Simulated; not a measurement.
# Charge state +1 of V_Al in AlH3 (R-3c)

Wanted: the geometry of V_Al at charge +1 in AlH3 (R-3c), and the states that it brings. We take a cell of 64 host atoms with 1 Al taken out.

Calculated with an electronic-structure code; plane-wave PAW DFT, PBEsol; relaxation and single points of a defect supercell at fixed charge in a uniform background.

### 1. The structure

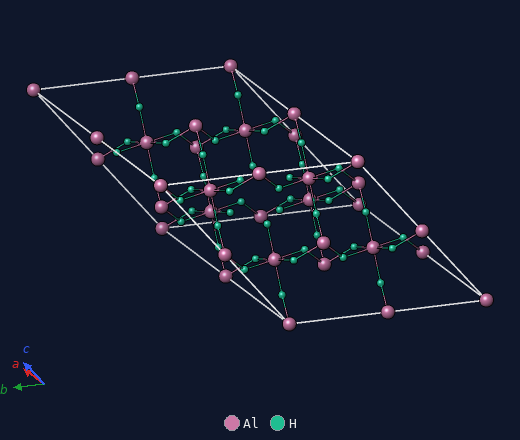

The cell as given, from a free direction (aluminium pink, hydrogen teal). Bonds to atoms that aren't drawn are left out. Some periodic images of atoms are drawn too.

The cell holds 63 atoms: 15 Al and 48 H. Its edges and angles: a = 9.317 Å, b = 9.317 Å, c = 9.317 Å, α = 55.6°, β = 55.6°, γ = 55.6°. It derives from AlH3 (space group R-3c). Nearest the centre at fractional (0.500, 0.500, 0.500): H23 at 1.72 Å, H28 at 1.72 Å, H38 at 1.72 Å, H13 at 1.72 Å, H56 at 1.72 Å, H43 at 1.72 Å, H39 at 3.09 Å, H21 at 3.09 Å. The cell carries charge +1.

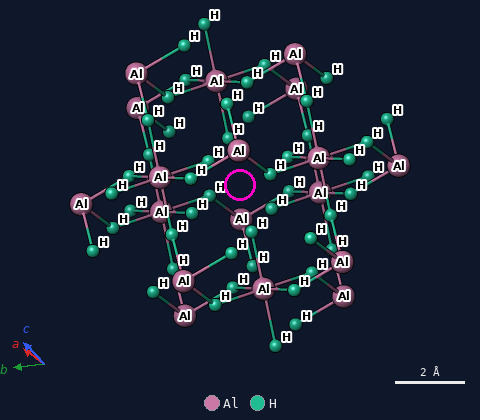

The atoms within 5 Å of the centre. A ring marks the centre wherever it is empty.

Structure file:

```xyz
63
Lattice="4.3455 2.5088 7.8505 -4.3455 2.5088 7.8505 0.0000 -5.0177 7.8505" Properties=species:S:1:pos:R:3 pbc="T T T"
Al    0.0000    0.0000    5.8878
Al    0.0000    0.0000    0.0000
H    -0.7552    1.2008    4.9065
H     1.4175    0.0536    4.9065
H     0.6623    1.2544    6.8691
H    -1.4175   -0.0536    6.8691
H     0.7552   -1.2008    6.8691
H    -0.6623   -1.2544    4.9065
Al    0.0000   -2.5088    9.8131
Al    0.0000   -2.5088    3.9252
H    -0.7552   -1.3081    8.8318
H     1.4175   -2.4552    8.8318
H     0.6623   -1.2544   10.7944
H    -1.4175   -2.5625   10.7944
H     0.7552   -3.7096   10.7944
H    -0.6623   -3.7633    8.8318
Al   -2.1727    1.2544    9.8131
Al   -2.1727    1.2544    3.9252
H    -2.9279    2.4552    8.8318
H    -0.7552    1.3081    8.8318
H    -1.5104    2.5088   10.7944
H    -3.5902    1.2008   10.7944
H    -1.4175    0.0536   10.7944
H    -2.8350    0.0000    8.8318
Al   -2.1727   -1.2544   13.7383
Al   -2.1727   -1.2544    7.8505
H    -2.9279   -0.0536   12.7570
H    -0.7552   -1.2008   12.7570
H    -1.5104    0.0000   14.7196
H    -3.5902   -1.3081   14.7196
H    -1.4175   -2.4552   14.7196
H    -2.8350   -2.5088   12.7570
Al    2.1727    1.2544    9.8131
Al    2.1727    1.2544    3.9252
H     1.4175    2.4552    8.8318
H     3.5902    1.3081    8.8318
H     2.8350    2.5088   10.7944
H     0.7552    1.2008   10.7944
H     2.9279    0.0536   10.7944
H     1.5104    0.0000    8.8318
Al    2.1727   -1.2544   13.7383
Al    2.1727   -1.2544    7.8505
H     1.4175   -0.0536   12.7570
H     3.5902   -1.2008   12.7570
H     2.8350    0.0000   14.7196
H     0.7552   -1.3081   14.7196
H     2.9279   -2.4552   14.7196
H     1.5104   -2.5088   12.7570
Al    0.0000    2.5088   13.7383
Al    0.0000    2.5088    7.8505
H    -0.7552    3.7096   12.7570
H     1.4175    2.5625   12.7570
H     0.6623    3.7633   14.7196
H    -1.4175    2.4552   14.7196
H     0.7552    1.3081   14.7196
H    -0.6623    1.2544   12.7570
Al    0.0000    0.0000   17.6635
H    -0.7552    1.2008   16.6822
H     1.4175    0.0536   16.6822
H     0.6623    1.2544   18.6448
H    -1.4175   -0.0536   18.6448
H     0.7552   -1.2008   18.6448
H    -0.6623   -1.2544   16.6822
```

Known beforehand: the electronic dielectric constant, (4.97, 4.97, 5.17), and the static one, (11.61, 11.61, 14.44), computed on the host (DFPT, PBEsol).

The cell's shortest repeat is 8.7 Å.

### 2. Relaxation, PBEsol

Each atom starts 0.05 Å or so off its site in a random direction: a symmetric start keeps its symmetry, and would miss off-centre moves and Jahn–Teller distortions. Forces are taken at the zone centre alone. The cell holds 1 electron fewer than the neutral one, with a uniform background that keeps it neutral on the whole.

The input, qp1.relax/input.yaml:

```yaml
crystal:
  lattice:
    - [2.17272665, 1.25442433, 3.92522727]
    - [-2.17272665, 1.25442433, 3.92522727]
    - [0.0, -2.50884862, 3.92522728]
  atoms:
    - { symbol: Al, position: [0.5, 0.5, 0.5] }
    - { symbol: Al, position: [0.0, 0.0, 0.0] }
    - { symbol: H, position: [0.40241194, 0.75, 0.09758806] }
    - { symbol: H, position: [0.75, 0.09758806, 0.40241194] }
    - { symbol: H, position: [0.90241194, 0.59758806, 0.25] }
    - { symbol: H, position: [0.25, 0.90241194, 0.59758806] }
    - { symbol: H, position: [0.59758806, 0.25, 0.90241194] }
    - { symbol: H, position: [0.09758806, 0.40241194, 0.75] }
  supercell: [2, 2, 2]
  defects: [{ vacancy: 57 }]
total_charge: 1
basis:
  ecutwfc: 420
  xc_grid: 2
hamiltonian:
  xc: pbesol
kpoints:
  mp_grid: { grid: [1, 1, 1] }
scf:
  occupations: { method: fixed }
  max_iter: 100
output:
  forces: true
  charged_corrections:
    epsilon: [4.97, 4.97, 5.17]
    static_epsilon: [11.61, 11.61, 14.44]
relax:
  f_tol: 0.01
  max_steps: 80
  random_displacement: { amplitude: 0.05, seed: 2645 }
checkpoint:
  write: "../qp1.relax.run"
  compress: false
  write_wavefunctions: true
  write_every: 100000
```

Started as:

```sh
$ dft run input.yaml --threads 2 --pin off --max-ram 3768MiB --backend cpu --events-out ev --progress --plain --runs-dir out
```

Numbers of over 12 decimals in the logs are rounded to 6 here.

Output:

```text
[... repeated set-up lines and file paths are left out, and long positions are rounded to six places ...]
Engine: dft, aarch64-unknown-linux-gnu
Pseudopotentials: kind: paw
Pseudopotential: Al, paw, valence charge 3, recommended cutoff 420 eV (normal), Al.paw
Pseudopotential: H, paw, valence charge 1, recommended cutoff 420 eV (normal), H.paw
Functional definition: PBEsol
  exchange = pbesol_x
  correlation = pbesol_c
Crystal: 63 atoms, lattice volume = 513.518 Å³
Basis set: ecut = 420 eV, 10017 PW (Γ), exchange–correlation on 128×128×128 points (8 copies of the dense FFT grid, shifted against one another)
Bands: 109, of which v1, the nominal top of the filled ones, is band 46 counted from 1 (45 counted from 0)
Symmetry: 1 space group operations
k-points: 1
Non-local potential: Al, projectors of the file, l = 0: 2, l = 1: 2, l = 2: 1
Non-local potential: H, projectors of the file, l = 0: 2, l = 1: 1
PAW form: soft (Blöchl's): semilocal exchange-correlation on the pseudo side does not see the compensation charge
PAW frozen core: Al, regenerated for the run's functional, and the local potential with it (the file was generated under x = pbe(κ = 0.804, μ = 0.219515), c = pbe(β = 0.066725))
PAW one-centre angular grid: Al, 110 points (default); XC on 64 Gauss nodes
PAW one-centre angular grid: H, 110 points (default); XC on 64 Gauss nodes
Initial density: superposition of atomic densities (neutral atoms scaled as one to the charged cell's electrons: chi_scale 0, normalization atom), corrected by the library's trained network
Initial wavefunctions: pseudopotential atomic-orbital guess
Functional: x = pbesol(κ = 0.804, μ = 0.123457), c = pbesol(β = 0.046)
SCF iter   1: F=—  HF=-8612.354555 eV  |F-HF|=—  |Δ(HF+E_count)|=         —  Δρ=1.93e-2  dr2=5.66e0  ethr=1.77e-3  ⟨swp⟩=5.0  Hψ=360  notcnv=0  defer=61
preconditioner: auto → Resta (q_TF=auto, 2.048 Å⁻¹)  ε∞=2.9  [insulator: Δε(μ)=0.363 eV  Ē_g=11.401 eV  n_scr=70 (ndim 8)  ℏωp=15.7 eV  f_vac=0.000  ε∞_Penn≈2.9]
SCF iter   2: F=—  HF=-8610.954467 eV  |F-HF|=—  |Δ(HF+E_count)|=    1.40e0  Δρ=8.25e-3  dr2=6.88e-1  ethr=1.77e-3  ⟨swp⟩=2.0  Hψ=125  notcnv=0  defer=61
SCF iter   3: F=—  HF=-8611.030913 eV  |F-HF|=—  |Δ(HF+E_count)|=   7.64e-2  Δρ=1.31e-2  dr2=2.10e0  ethr=7.48e-4  ⟨swp⟩=2.0  Hψ=118  notcnv=0  defer=61  recentre
SCF iter   4: F=—  HF=-8610.867502 eV  |F-HF|=—  |Δ(HF+E_count)|=   1.63e-1  Δρ=3.34e-3  dr2=7.86e-2  ethr=7.48e-4  ⟨swp⟩=2.0  Hψ=63  notcnv=0  defer=55
SCF iter   5: F=—  HF=-8610.873558 eV  |F-HF|=—  |Δ(HF+E_count)|=   6.06e-3  Δρ=4.12e-3  dr2=2.14e-1  ethr=8.54e-5  ⟨swp⟩=2.0  Hψ=80  notcnv=0  defer=61  recentre
SCF iter   6: F=—  HF=-8610.858360 eV  |F-HF|=—  |Δ(HF+E_count)|=   1.52e-2  Δρ=1.31e-3  dr2=2.21e-2  ethr=8.54e-5  ⟨swp⟩=2.0  Hψ=63  notcnv=0  defer=55
SCF iter   7: F=—  HF=-8610.856857 eV  |F-HF|=—  |Δ(HF+E_count)|=   1.50e-3  Δρ=8.10e-4  dr2=6.77e-3  ethr=2.40e-5  ⟨swp⟩=2.0  Hψ=57  notcnv=0  defer=56
SCF iter   8: F=—  HF=-8610.856607 eV  |F-HF|=—  |Δ(HF+E_count)|=   2.50e-4  Δρ=4.33e-4  dr2=1.27e-3  ethr=7.35e-6  ⟨swp⟩=1.0  Hψ=55  notcnv=0  defer=55
SCF iter   9: F=—  HF=-8610.856788 eV  |F-HF|=—  |Δ(HF+E_count)|=   1.82e-4  Δρ=1.65e-4  dr2=2.43e-4  ethr=1.38e-6  ⟨swp⟩=1.0  Hψ=109  notcnv=0  defer=55
SCF iter  10: F=—  HF=-8610.856794 eV  |F-HF|=—  |Δ(HF+E_count)|=   5.95e-6  Δρ=5.26e-5  dr2=1.74e-5  ethr=2.64e-7  ⟨swp⟩=1.0  Hψ=55  notcnv=0  defer=55
SCF iter  11: F=—  HF=-8610.856800 eV  |F-HF|=—  |Δ(HF+E_count)|=   5.41e-6  Δρ=1.67e-5  dr2=2.69e-6  ethr=1.89e-8  ⟨swp⟩=2.0  Hψ=101  notcnv=0  defer=55
SCF iter  12: F=-8610.856799 eV  HF=-8610.856800 eV  |F-HF|=6.47e-7  |Δ(HF+E_count)|=   9.24e-8  Δρ=9.00e-6  dr2=9.02e-7  ethr=2.72e-9  ⟨swp⟩=3.0  Hψ=200  notcnv=0
SCF 1 converged in 12 iterations: F = -8610.856799 eV  dr2 = 9.02e-7
  greatest PAW one-centre occupation: 0.397 electrons in one spin orbital (limit 2), on the Al atom at site 48 (counted from 0), in its partial waves of l = 0
relax step   1: F+E_penalty+E_count = -8610.85679912 eV  Δ(F+E_penalty+E_count) = +0.000e0 eV  max|allowed force component| = 8.411e-1 eV/Å  Δτ_max = 0.0000 Å  (12 SCF iters, dr2 threshold 2.50e-6 eV, accepted)
[... the SCF cycles and remarks between the steps are left out from here to the last step ...]
relax step   2: F+E_penalty+E_count = -8612.09984493 eV  Δ(F+E_penalty+E_count) = -1.243e0 eV  max|allowed force component| = 5.652e-1 eV/Å  Δτ_max = 0.1962 Å  (8 SCF iters, dr2 threshold 4.42e-5 eV, accepted)
relax step   3: F+E_penalty+E_count = -8612.94002698 eV  Δ(F+E_penalty+E_count) = -8.402e-1 eV  max|allowed force component| = 5.162e-1 eV/Å  Δτ_max = 0.1957 Å  (7 SCF iters, dr2 threshold 2.00e-5 eV, accepted)
relax step   4: F+E_penalty+E_count = -8613.58699555 eV  Δ(F+E_penalty+E_count) = -6.470e-1 eV  max|allowed force component| = 4.128e-1 eV/Å  Δτ_max = 0.1906 Å  (6 SCF iters, dr2 threshold 1.00e-4 eV, accepted)
relax step   5: F+E_penalty+E_count = -8614.08877448 eV  Δ(F+E_penalty+E_count) = -5.018e-1 eV  max|allowed force component| = 2.907e-1 eV/Å  Δτ_max = 0.1940 Å  (5 SCF iters, dr2 threshold 1.00e-4 eV, accepted)
relax step   6: F+E_penalty+E_count = -8614.37215385 eV  Δ(F+E_penalty+E_count) = -2.834e-1 eV  max|allowed force component| = 3.240e-1 eV/Å  Δτ_max = 0.1951 Å  (5 SCF iters, dr2 threshold 4.19e-5 eV, accepted)
relax step   7: F+E_penalty+E_count = -8614.77229393 eV  Δ(F+E_penalty+E_count) = -4.001e-1 eV  max|allowed force component| = 9.308e-1 eV/Å  Δτ_max = 0.1953 Å  (5 SCF iters, dr2 threshold 5.21e-5 eV, accepted)
relax step   8: F+E_penalty+E_count = -8615.55920011 eV  Δ(F+E_penalty+E_count) = -7.869e-1 eV  max|allowed force component| = 1.534e0 eV/Å  Δτ_max = 0.1949 Å  (5 SCF iters, dr2 threshold 1.00e-4 eV, accepted)
relax step   9: F+E_penalty+E_count = -8616.37987519 eV  Δ(F+E_penalty+E_count) = -8.207e-1 eV  max|allowed force component| = 1.449e0 eV/Å  Δτ_max = 0.1949 Å  (5 SCF iters, dr2 threshold 1.00e-4 eV, accepted)
relax step  10: F+E_penalty+E_count = -8617.18434946 eV  Δ(F+E_penalty+E_count) = -8.045e-1 eV  max|allowed force component| = 1.024e0 eV/Å  Δτ_max = 0.1951 Å  (4 SCF iters, dr2 threshold 1.00e-4 eV, accepted)
relax step  11: F+E_penalty+E_count = -8617.76562675 eV  Δ(F+E_penalty+E_count) = -5.813e-1 eV  max|allowed force component| = 5.782e-1 eV/Å  Δτ_max = 0.1948 Å  (4 SCF iters, dr2 threshold 1.00e-4 eV, accepted)
relax step  12: F+E_penalty+E_count = -8618.20279635 eV  Δ(F+E_penalty+E_count) = -4.372e-1 eV  max|allowed force component| = 5.513e-1 eV/Å  Δτ_max = 0.1917 Å  (4 SCF iters, dr2 threshold 1.00e-4 eV, accepted)
relax step  13: F+E_penalty+E_count = -8618.47510803 eV  Δ(F+E_penalty+E_count) = -2.723e-1 eV  max|allowed force component| = 3.623e-1 eV/Å  Δτ_max = 0.1999 Å  (4 SCF iters, dr2 threshold 9.70e-5 eV, accepted)
relax step  14: F+E_penalty+E_count = -8618.62441269 eV  Δ(F+E_penalty+E_count) = -1.493e-1 eV  max|allowed force component| = 2.249e-1 eV/Å  Δτ_max = 0.1958 Å  (5 SCF iters, dr2 threshold 5.67e-5 eV, accepted)
relax step  15: F+E_penalty+E_count = -8618.69766800 eV  Δ(F+E_penalty+E_count) = -7.326e-2 eV  max|allowed force component| = 2.718e-1 eV/Å  Δτ_max = 0.1956 Å  (5 SCF iters, dr2 threshold 1.95e-5 eV, accepted)
relax step  16: F+E_penalty+E_count = -8618.77584802 eV  Δ(F+E_penalty+E_count) = -7.818e-2 eV  max|allowed force component| = 2.373e-1 eV/Å  Δτ_max = 0.1965 Å  (5 SCF iters, dr2 threshold 2.85e-5 eV, accepted)
relax step  17: F+E_penalty+E_count = -8618.84976749 eV  Δ(F+E_penalty+E_count) = -7.392e-2 eV  max|allowed force component| = 4.126e-1 eV/Å  Δτ_max = 0.1953 Å  (5 SCF iters, dr2 threshold 4.29e-5 eV, accepted)
relax step  18: F+E_penalty+E_count = -8618.91121935 eV  Δ(F+E_penalty+E_count) = -6.145e-2 eV  max|allowed force component| = 6.969e-1 eV/Å  Δτ_max = 0.1966 Å  (4 SCF iters, dr2 threshold 1.00e-4 eV, accepted)
relax step  19: F+E_penalty+E_count = -8618.94989781 eV  Δ(F+E_penalty+E_count) = -3.868e-2 eV  max|allowed force component| = 9.492e-1 eV/Å  Δτ_max = 0.1959 Å  (4 SCF iters, dr2 threshold 1.00e-4 eV, accepted)
relax step  20: F+E_penalty+E_count = -8618.99063154 eV  Δ(F+E_penalty+E_count) = -4.073e-2 eV  max|allowed force component| = 1.733e-1 eV/Å  Δτ_max = 0.2000 Å  (4 SCF iters, dr2 threshold 1.00e-4 eV, accepted)
relax step  21: F+E_penalty+E_count = -8618.72027136 eV  Δ(F+E_penalty+E_count) = +2.704e-1 eV  max|allowed force component| = 7.766e-1 eV/Å  Δτ_max = 0.1832 Å  (6 SCF iters, dr2 threshold 1.88e-6 eV, rejected (line search))
relax step  22: F+E_penalty+E_count = -8619.01244265 eV  Δ(F+E_penalty+E_count) = -2.181e-2 eV  max|allowed force component| = 2.284e-1 eV/Å  Δτ_max = 0.0894 Å  (7 SCF iters, accepted)
relax step  23: F+E_penalty+E_count = -8619.01795887 eV  Δ(F+E_penalty+E_count) = -5.516e-3 eV  max|allowed force component| = 1.441e-1 eV/Å  Δτ_max = 0.0970 Å  (5 SCF iters, dr2 threshold 3.26e-6 eV, accepted)
relax step  24: F+E_penalty+E_count = -8619.02041783 eV  Δ(F+E_penalty+E_count) = -2.459e-3 eV  max|allowed force component| = 6.274e-2 eV/Å  Δτ_max = 0.0688 Å  (4 SCF iters, dr2 threshold 8.27e-6 eV, accepted)
relax step  25: F+E_penalty+E_count = -8618.99572138 eV  Δ(F+E_penalty+E_count) = +2.470e-2 eV  max|allowed force component| = 1.973e-1 eV/Å  Δτ_max = 0.0634 Å  (5 SCF iters, dr2 threshold 7.46e-7 eV, rejected (line search))
relax step  26: F+E_penalty+E_count = -8619.02132326 eV  Δ(F+E_penalty+E_count) = -9.054e-4 eV  max|allowed force component| = 1.403e-2 eV/Å  Δτ_max = 0.0233 Å  (6 SCF iters, accepted)
SCF iter   1: F=—  HF=-8619.021290 eV  |F-HF|=—  |Δ(HF+E_count)|=         —  Δρ=3.64e-4  dr2=3.72e-4  ethr=3.80e-6  ⟨swp⟩=4.0  Hψ=199  notcnv=0  defer=61
SCF iter   2: F=—  HF=-8619.021220 eV  |F-HF|=—  |Δ(HF+E_count)|=   6.99e-5  Δρ=1.80e-4  dr2=8.88e-5  ethr=4.05e-7  ⟨swp⟩=1.0  Hψ=117  notcnv=0  defer=56
SCF iter   3: F=—  HF=-8619.021375 eV  |F-HF|=—  |Δ(HF+E_count)|=   1.54e-4  Δρ=9.79e-6  dr2=4.17e-7  ethr=9.65e-8  ⟨swp⟩=2.0  Hψ=98  notcnv=0  defer=56
SCF iter   4: F=-8619.021375 eV  HF=-8619.021375 eV  |F-HF|=1.77e-8  |Δ(HF+E_count)|=   9.28e-8  Δρ=1.81e-6  dr2=2.65e-8  ethr=1.09e-10  ⟨swp⟩=4.0  Hψ=251  notcnv=0
SCF 27 converged in 4 iterations: F = -8619.021375 eV  dr2 = 2.65e-8
relax step  27: F+E_penalty+E_count = -8619.02137503 eV  Δ(F+E_penalty+E_count) = -5.177e-5 eV  max|allowed force component| = 4.106e-3 eV/Å  Δτ_max = 0.0092 Å  (4 SCF iters, accepted)
NSCF: frozen V_eff on 1 k-points
the band table was solved once a step of the walk had ended and its energy, with any forces and stress, was formed, with the checks that follow a solve (765 applications of the Hamiltonian). They found nothing against the state; [...]
SCF converged after 4 iterations
Free energy (F): -8619.021375 eV
Harris-Foulkes:  -8619.021375 eV  (|F-HF|=1.77e-8)
Internal energy: -8619.021375 eV  (E = F + TS)
E sigma→0 (E₀):  -8619.021375 eV
Fermi energy:    1.484149 eV
--- Per-component energies (eV) ---
  E_band       = -188.153694
  E_kinetic    = 1004.685825
  E_local      = -733.459468  (includes V_loc(G=0)·N_el)
  E_nonlocal   = 211.924277
  E_hartree    = 196.240266
  E_xc         = -1007.872972
  E_vxc        = -981.520354  (∫ρ·V_xc dr)
  E_paw        = -6842.482270  (= ΣΔE_a)
  E_vpaw       = -82.205901  (= ΣTr[D̂ρ^β])
  E_aug_tail   = -0.059398  (compensation charges beyond the density's cutoff)
  E_ewald      = -1448.284720
  E_core_change = 0.287085  (= ΣΔE_core)
  E_smearing   = -0.000000  (= −TS)
  E_closure    = -0.000000  (closes the sum)
  E_deformation_potential = 10.170737  (in the stress; not in F)
  Σ components = -8619.021375   (vs F -8619.021375, Δ=0.00e0)
--- Forces (eV/Å), atoms counted from 1 ---
  atom   1  Al     0.00029427    -0.00067693    -0.00087464
  atom   2  Al     0.00053487     0.00178184     0.00410699
  [... 10 atoms left out ...]
  atom  13  H      0.00188394     0.00109010    -0.00327548
  atom  14  H     -0.00038744    -0.00058135    -0.00079288
  [... 6 atoms left out ...]
  atom  21  H     -0.00037326    -0.00014579    -0.00056530
  [... 1 atom left out ...]
  atom  23  H     -0.00012028     0.00050931    -0.00187414
  [... 3 atoms left out ...]
  atom  27  H     -0.00057957     0.00020681     0.00139044
  atom  28  H     -0.00029381    -0.00151394     0.00039355
  [... 9 atoms left out ...]
  atom  38  H     -0.00164175    -0.00061992     0.00066278
  atom  39  H     -0.00076148    -0.00002738    -0.00047098
  [... 3 atoms left out ...]
  atom  43  H      0.00201454     0.00122031    -0.00048891
  [... 12 atoms left out ...]
  atom  56  H      0.00046477     0.00063901    -0.00008332
  [... 7 atoms left out ...]
  max |Σ_I F_I| component: 5.66e-5 eV/Å
--- Charged-cell corrections in eV (Makov–Payne, q = +1.000 e, ε = [11.610, 11.610, 14.440]) ---
  F (periodic)     = -8619.021375  (uncorrected; the corrections below are reported, never added to it)
  E_corr1          = +0.207983  (monopole, q²α_M/2ε̄L, of the cell on which ε is isotropic)
  F Makov-Payne    = -8618.813392  (F + E_corr1; no measured alignment; for a localised charge, not one spread in a band: unchecked)
  no potential alignment in this run, which stands beside a crystal: run the host's input off dft write-host-input, and read the two finished runs by dft place-levels (neither reads a slab, a wire or a sheet, whose cell leaves a vacuum)
--- Band table (eV) ---
  k-point 0: bands = ["-7.8013", "-6.1454", "-5.8580", "-5.4755", [... 101 left out ...] "12.4994", "12.7288", "12.7595", "12.8800"]
--- Relaxed structure (27 steps of the walk, 25 accepted, 0 SCFs on fresh bases) ---
  F+E_penalty+E_count = -8619.02137503 eV   max|allowed force component| = 4.106e-3 eV/Å
  atoms:
    - { symbol: Al, position: [0.252136, 0.248443, 0.247023] }
    - { symbol: Al, position: [0.005241, -0.034120, -0.004647] }
    [... 10 atoms left out ...]
    - { symbol: H, position: [0.355127, 0.647787, 0.427263] }
    - { symbol: H, position: [0.127861, 0.442338, 0.798511] }
    [... 6 atoms left out ...]
    - { symbol: H, position: [0.453070, 0.796564, 0.119397] }
    [... 1 atom left out ...]
    - { symbol: H, position: [0.284881, 0.598419, 0.471316] }
    [... 3 atoms left out ...]
    - { symbol: H, position: [0.207945, 0.870822, 0.542739] }
    - { symbol: H, position: [0.388529, 0.530198, 0.714600] }
    [... 9 atoms left out ...]
    - { symbol: H, position: [0.737471, 0.352117, 0.519395] }
    - { symbol: H, position: [0.803294, 0.130572, 0.440453] }
    [... 3 atoms left out ...]
    - { symbol: H, position: [0.648690, 0.426654, 0.563333] }
    [... 12 atoms left out ...]
    - { symbol: H, position: [0.536442, 0.711893, 0.372804] }
    [... 7 atoms left out ...]
```

The job ended after 60 s (2 threads of Arm Neoverse V1, shared host; peak memory 0.53 GiB; 1.9 min of CPU time).

[end of part 1 of 2]

[Logs are printed without paths, hosts, clocks, repeated set-up lines and the standing remarks that a program may print on its own settings, such as how far it seeks lower states.]

[Hosts, paths, dates, database ids (printed as entryN), source tags and the programs' standing remarks are cut or masked in the printed files.]

[A defect's name tells the site on which it was built; relaxed atoms can leave that site.]

[For some hosts the program warned that the k-mesh of the response run may be too coarse for force constants and the static dielectric constant; such warnings are not shown here.]
